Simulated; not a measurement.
# MnAs: optical spectrum from first principles, part 2 of 2

Aim: the dielectric function of MnAs, and the optical constants that follow from it. The cell comes from an older database entry, whose edges can differ from later determinations, mostly by under a per cent.

DFT, PBE, plane-wave PAW, default files, scalar-relativistic, independent-particle optical response without local fields.

So far. Step 2 (Ground state and bands): There are states at the Fermi level within the smearing, so the occupations stay smeared and the carriers get a Drude term. The cell is left with a pressure of -3.2 GPa, as it stands unrelaxed at this level.

The database entry behind the starting cell differs from later determinations by our own check (0.1 to 0.3 % short, probably kX units), so it need not match the best structure at ambient conditions.

## (3) Spectrum

With the density converged, the vertical transitions are summed over the zone.

This step: DFT, PBE, plane-wave PAW, default files, scalar-relativistic, independent-particle optical response without local fields.

The input, input.yaml:

```yaml
crystal:
  lattice:
    - [3.71, 0.0, 0.0]
    - [-1.855, 3.212954248, 0.0]
    - [0.0, 0.0, 5.691]
  atoms:
    - { symbol: As, position: [0.6666666667, 0.3333333333, 0.75] }
    - { symbol: As, position: [0.3333333333, 0.6666666667, 0.25] }
    - { symbol: Mn, position: [0.0, 0.0, 0.5], spin: 4.0 }
    - { symbol: Mn, position: [0.0, 0.0, 0.0], spin: 4.0 }
magnetization:
  spin_polarized: true
kpoints:
  mp_grid: { grid: [9, 9, 5] }
scf:
  occupations: { method: fermi_dirac, width: 0.05 }
hamiltonian:
  xc: pbe
  pseudopotentials: { kind: paw }
output:
  optics:
    e_range: [0, 20]
    de: 0.05
    sigma: 0.1
    drude_damping: 0.03
    nscf_kmesh: { grid: [12, 12, 6] }
    bands: { spectra_wanted_up_to: 20 }
```

Run with:

```
> dft run input.yaml --threads 4 --pin off --max-ram 8192MiB --backend cpu --events-out ev --progress --plain --runs-dir out
```

Numbers of over 12 decimals in the logs are rounded to 6 here.

Log:

```text
[...]
Crystal: 4 atoms, lattice volume = 67.837 Å³
Basis set: ecut = 420 eV, 1339 PW (Γ)
Bands: 41, of which v1, the nominal top of the filled ones, is band 30 counted from 1 (29 counted from 0)
Symmetry: 24 space group operations
[...]
k-points: 36 of 405
[...]
Starting moments: Σ|m| = 8 μB on 2 of 4 sites
[...]
SCF iter  16: F=-17510.795511 eV  HF=-17510.795511 eV  |F-HF|=0.00e0  |Δ(HF+E_count)|=    0.00e0  Δρ=3.78e-8 (↑1.62e-8 ↓3.78e-8)  dr2=2.23e-12  dr2_m=1.17e-13  M=6.209 μB ∫|m|=6.983 μB  ethr=1.00e-12  ⟨swp⟩=5.8  Hψ=8712  notcnv=0
SCF 1 converged in 16 iterations: F = -17510.795511 eV  dr2 = 2.23e-12
[...]
NSCF: frozen V_eff on 76 k-points
output.optics: what the bands over the 75 summed would add to eps1, eps2 and the energy-loss function is held between a lower and an upper bound (8 Lanczos steps). eps1, eps2 and their loss function (loss_summed_bands) are given on every row as the summed bands alone make them. Along an axis, on a row where the two bounds hold the loss function to about 1 % of the greater of itself and 0.5 % of |1/eps|, its cell (loss_completed) is given, with the completed eps1 and eps2 that it is formed of (a cell that is left empty reads nan in the table and null in the record). The two bounds hold it so along every axis on all 400 rows up to 20.000 eV. [rest of the remark cut]
SCF converged after 16 iterations
Magnetization: 6.2087 μB (33.1044 up, 26.8956 down)
Absolute magnetization: 6.9808 μB (∫|ρ↑−ρ↓|, with the PAW one-centre terms)
[...]
Per-site moments (μB) at R_I (Å): [(-0.126470, 1.060715), (-0.126470, 1.060715), (3.127614, 1.060715), (3.127614, 1.060715)]
Free energy (F): -17510.795511 eV
[...]
Internal energy: -17510.773729 eV  (E = F + TS)
E sigma→0 (E₀):  -17510.784620 eV
Entropy (-TS):   -0.021782 eV (-5.446 meV/atom)
Fermi energy:    13.317392 eV
[...]
--- Band table (eV; the first three rows and the last of 72) ---
  k-point 0 ↑: bands = [... 26 lower, 10.5852, 10.5852, 11.4638, 11.4638, 12.8233, 13.8414, 13.8414, 14.7683, ... 7 higher]
  k-point 1 ↑: bands = [... 26 lower, 10.4291, 10.4291, 11.2482, 11.2482, 12.6089, 13.8419, 14.2178, 14.2178, ... 7 higher]
  k-point 2 ↑: bands = [... 26 lower, 10.6206, 10.6206, 10.9040, 10.9040, 12.2553, 12.5363, 14.9611, 14.9611, ... 7 higher]
  k-point 35 ↓: bands = [... 26 lower, 13.6603, 13.7895, 13.7895, 14.0334, 14.4166, 14.4166, 14.8100, 14.8100, ... 7 higher]
```

Elapsed: 16 min, on 4 threads of Intel Xeon at 2.50GHz (Skylake/Cascade Lake), shared host; peak memory 2.9 GiB; 64 min of CPU time.

Read-outs, printed or worked out from the files:

| Item | Value |
| --- | --- |
| magnetization | 6.209 μB |
| absolute magnetization | 6.981 μB |
| site moments | -0.1265, -0.1265, 3.128, 3.128 μB |
| main peak of the optical conductivity above 1 eV, first axis | 4.053 eV |
| Drude plasma energy, first axis | 4.739 eV |
| bands summed | 75 |
| spectra valid up to | 30.96 eV |
| program's estimate of the k-sum error in Im epsilon | 0.09 % |
| electrons in the f-sum | 25.53 |

The Im ε has structure finer than the step of the table below, so its rows give means over 2 eV, whole bins alone (the curve runs from 0.3 to 20 eV). Peaks (eV: height): E ∥ z 2.2: 16.9, 3.5: 14.5, 5.2: 10.9, 8.1: 5.39.

Table of Im ε by photon energy; means over each step:

| photon energy (eV) | E ∥ x or y | E ∥ z |
| --- | --- | --- |
| 2 | 16.6 | 16.3 |
| 4 | 11.9 | 11.7 |
| 6 | 5.86 | 6.05 |
| 8 | 4.66 | 4.37 |
| 10 | 3.13 | 2.99 |
| 12 | 1.71 | 1.77 |
| 14 | 0.950 | 1.08 |
| 16 | 0.576 | 0.700 |
| 18 | 0.433 | 0.450 |

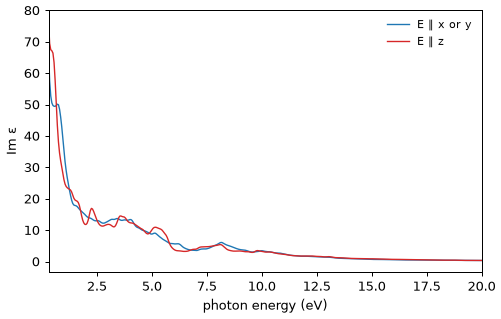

Im ε against photon energy.

Re ε against photon energy:

| photon energy (eV) | E ∥ x or y | E ∥ z |
| --- | --- | --- |
| 1 | -20.0 | -23.1 |
| 2 | -1.04 | -1.13 |
| 3 | 2.77 | 1.33 |
| 4 | -0.737 | -1.16 |
| 5 | -2.33 | -0.790 |
| 6 | -2.48 | -4.73 |
| 7 | -0.902 | -0.534 |
| 8 | 0.0238 | -1.16 |
| 9 | -2.03 | -1.52 |
| 10 | -1.50 | -1.50 |
| 11 | -1.94 | -1.67 |
| 12 | -1.34 | -1.14 |
| 13 | -1.18 | -1.03 |
| 14 | -0.894 | -0.876 |
| 15 | -0.611 | -0.594 |
| 16 | -0.384 | -0.408 |
| 17 | -0.171 | -0.292 |
| 18 | -0.0297 | -0.0942 |
| 19 | 0.0754 | -0.00149 |
| 20 | 0.201 | 0.159 |

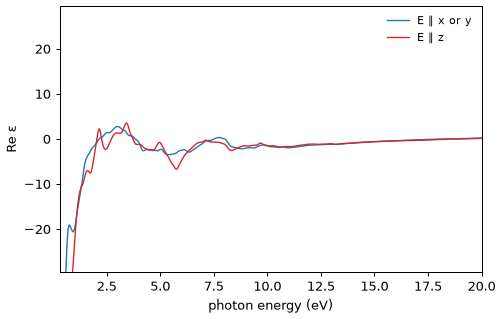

Re ε, plotted against photon energy. Below 1 eV the curve runs off the scale.

The refractive index n and extinction k by photon energy:

| photon energy (eV) | n, E ∥ x or y | k, E ∥ x or y | n, E ∥ z | k, E ∥ z |
| --- | --- | --- | --- | --- |
| 2 | 2.61 | 2.80 | 2.31 | 2.55 |
| 4 | 2.51 | 2.66 | 2.37 | 2.61 |
| 6 | 1.36 | 2.08 | 0.831 | 2.33 |
| 8 | 1.67 | 1.66 | 1.45 | 1.80 |
| 10 | 1.06 | 1.62 | 1.01 | 1.59 |
| 12 | 0.636 | 1.32 | 0.690 | 1.27 |
| 14 | 0.440 | 1.04 | 0.477 | 1.05 |
| 16 | 0.401 | 0.738 | 0.443 | 0.778 |
| 18 | 0.449 | 0.481 | 0.411 | 0.513 |
| 20 | 0.539 | 0.298 | 0.516 | 0.327 |

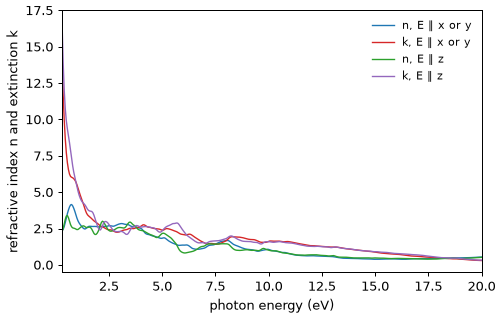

Refractive index n and extinction k against photon energy.

Values under 1 per cm are given as 1. Table of absorption coefficient by photon energy:

| photon energy (eV) | E ∥ x or y (1/cm) | E ∥ z (1/cm) |
| --- | --- | --- |
| 1.00 | 5.6e5 | 5.5e5 |
| 2.00 | 5.7e5 | 5.2e5 |
| 3.00 | 6.9e5 | 7.0e5 |
| 4.00 | 1.1e6 | 1.1e6 |
| 5.00 | 1.2e6 | 1.2e6 |
| 6.00 | 1.3e6 | 1.4e6 |
| 7.00 | 1.1e6 | 1.1e6 |
| 8.00 | 1.3e6 | 1.5e6 |
| 9.00 | 1.6e6 | 1.5e6 |
| 10.00 | 1.6e6 | 1.6e6 |
| 11.00 | 1.8e6 | 1.7e6 |
| 12.00 | 1.6e6 | 1.5e6 |
| 13.00 | 1.6e6 | 1.6e6 |
| 14.00 | 1.5e6 | 1.5e6 |
| 15.00 | 1.3e6 | 1.4e6 |
| 16.00 | 1.2e6 | 1.3e6 |
| 17.00 | 1.0e6 | 1.2e6 |
| 18.00 | 8.8e5 | 9.4e5 |
| 19.00 | 7.6e5 | 8.4e5 |
| 20.00 | 6.0e5 | 6.6e5 |

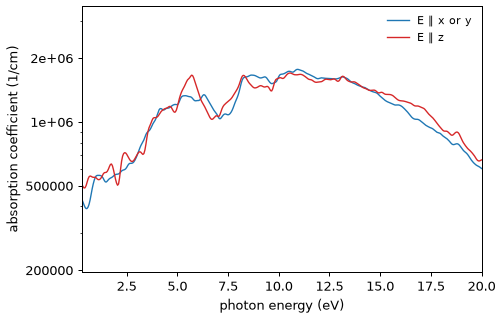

Absorption coefficient, plotted against photon energy.

The reflectivity at normal incidence has structure finer than the step of the table below, so its rows give means over 1 eV, whole bins alone (the curve runs from 0.3 to 20 eV). Peaks (eV: height): E ∥ x or y 4.2: 50.3, 11.2: 47.0; E ∥ z 2.4: 52.2, 5.8: 64.7, 8.3: 46.1, 11.2: 44.1.

Table of reflectivity at normal incidence by photon energy; means over each step:

| photon energy (eV) | E ∥ x or y (%) | E ∥ z (%) |
| --- | --- | --- |
| 1 | 71.1 | 75.6 |
| 2 | 50.4 | 53.7 |
| 3 | 44.0 | 43.4 |
| 4 | 47.8 | 48.0 |
| 5 | 48.2 | 47.9 |
| 6 | 46.9 | 56.8 |
| 7 | 34.8 | 33.3 |
| 8 | 33.8 | 39.1 |
| 9 | 42.6 | 39.4 |
| 10 | 39.3 | 37.4 |
| 11 | 45.1 | 43.0 |
| 12 | 43.6 | 39.4 |
| 13 | 43.9 | 40.5 |
| 14 | 44.7 | 40.9 |
| 15 | 41.4 | 37.1 |
| 16 | 35.8 | 34.7 |
| 17 | 28.8 | 32.6 |
| 18 | 22.8 | 27.1 |
| 19 | 17.6 | 21.2 |

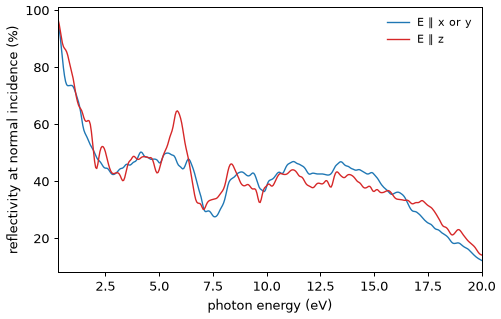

Reflectivity at normal incidence against photon energy.

Optical constants at common wavelengths, from n + ik = √ε:

| wavelength (nm) | n xy | k xy | R (%) xy | 1/α xy | n z | k z | R (%) z | 1/α z |
| --- | --- | --- | --- | --- | --- | --- | --- | --- |
| 1550 | 4.05 | 5.985 | 73.6 | 21 nm | 2.54 | 6.798 | 82.7 | 18 nm |
| 800 | 2.64 | 3.361 | 57.0 | 19 nm | 2.59 | 3.737 | 61.4 | 17 nm |
| 633 | 2.62 | 2.853 | 50.7 | 18 nm | 2.20 | 2.692 | 49.7 | 19 nm |
| 532 | 2.64 | 2.514 | 46.0 | 17 nm | 2.73 | 2.977 | 52.1 | 14 nm |
| 450 | 2.67 | 2.291 | 42.9 | 16 nm | 2.41 | 2.336 | 43.6 | 15 nm |
| 365 | 2.77 | 2.465 | 45.4 | 12 nm | 2.84 | 2.142 | 41.2 | 14 nm |
| 248 | 1.83 | 2.385 | 46.6 | 8.3 nm | 2.16 | 2.333 | 44.0 | 8.5 nm |

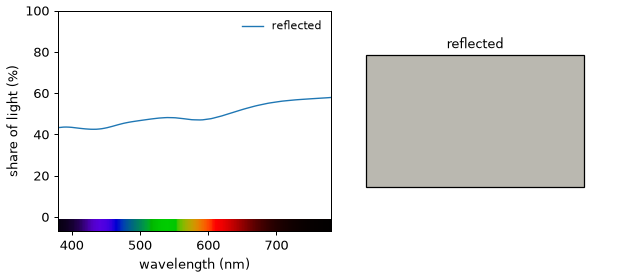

Light reflected across the visible range, with the colour that it makes of daylight (sRGB).

A polished face would reflect 48 % of daylight and look light grey (CIE x = 0.321, y = 0.339 under D65).

## (4) Results

```yaml
gap_on_the_path: 0 eV
main_peak_of_the_optical_conductivity_above_1_ev_first_axis: 4.05 eV
drude_plasma_energy_first_axis: 4.74 eV
```

**Reading.** At this level (PBE, independent particles) MnAs is a metal with a Drude plasma energy of 4.7 eV along x, 4.7 eV along y and 5.5 eV along z; it reflects 47 % at 550 nm for E ∥ x. Along x the bare Drude plasma energy is 4.7 eV; Re ε first rises through zero at 2.15 eV, far lower, because interband transitions screen the carriers. Im ε is 14 there, so the loss peak at that energy is weak. A polished face would reflect 48 % of daylight and look light grey (CIE x = 0.321, y = 0.339 under D65). In the base run ε includes the program's bounded estimate of what the bands above those summed add. The carriers' damping of 0.03 eV is typed, not computed; at 0.8 eV the carriers give 3 % of Im ε along the first axis; the rest comes from the sum over bands, which at low energy also holds close bands and the noise of the mesh. The magnetic state comes from one start and need not be the lowest. The Fermi-Dirac width of 0.05 eV acts as an electron temperature of 580 K in the carriers' term. Besides steps told in other documents, this task had 1 step that ran out of time; those not told in a step above aren't shown.

[Logs are printed without paths, hosts, clocks, repeated set-up lines and the standing remarks that a program may print on its own settings, such as how far it seeks lower states.]

[Hosts, paths, dates, database ids (printed as entryN), source tags and the programs' standing remarks are cut or masked in the printed files.]
